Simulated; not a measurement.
# SiO₂: band edges and thermopower

SiO₂ (space group Ama2, No. 40); a = 8.332 Å, b = 8.832 Å and c = 5.007 Å. The bands were computed in the unnamed code with r²SCAN on 6 × 10 × 10 k-points. The curves assume rigid bands and one relaxation time τ for all carriers. The cell was relaxed with PBEsol.

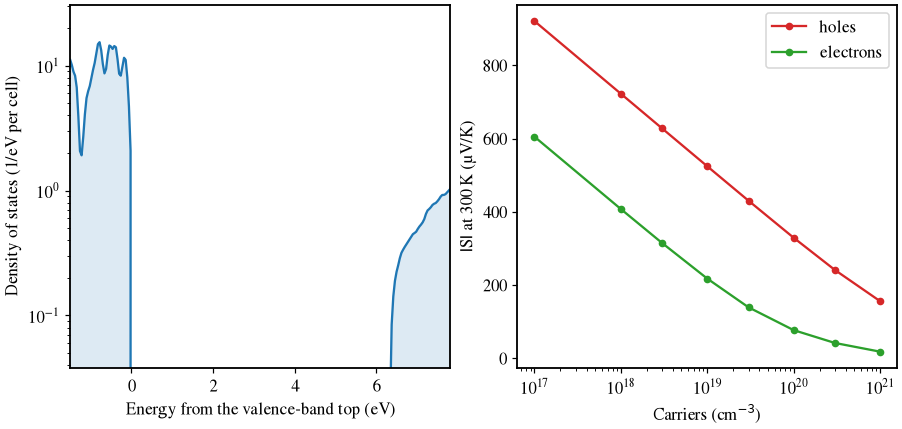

The computed gap is 6.34 eV; gaps from r²SCAN are as a rule too small. Within 0.3 eV of the edges of the gap the cell has 2.4 states below and 0.062 above, both spins counted. Where an edge holds more states, the same number of carriers leaves the Fermi level further out of the band, so |S| is larger for holes: 329 against 77 µV/K for electrons at 10²⁰ cm⁻³. A crystal with so wide a gap can hardly be doped like this; the curves show what its bands alone would give. This is not the usual form of SiO₂, which has the space group P3₁21.

Measured cost of this study's runs, whether or not they are used above (unnamed code, r2SCAN, SiO2, 12 atoms, k-mesh 4×6×6, cutoff 600 eV), all on 8 threads of Arm Neoverse V2, shared host:

| run | dense mesh | wall time |
| --- | --- | --- |
| SCF | – | 14 s |
| SCF, dense-mesh levels and bands, from a saved state | 6×10×10 | 56 s |
| SCF and states at listed k-points, from a saved state | – | 42 s |

Each time is that of one step. Some steps read the files of earlier runs, which need not all be listed here.
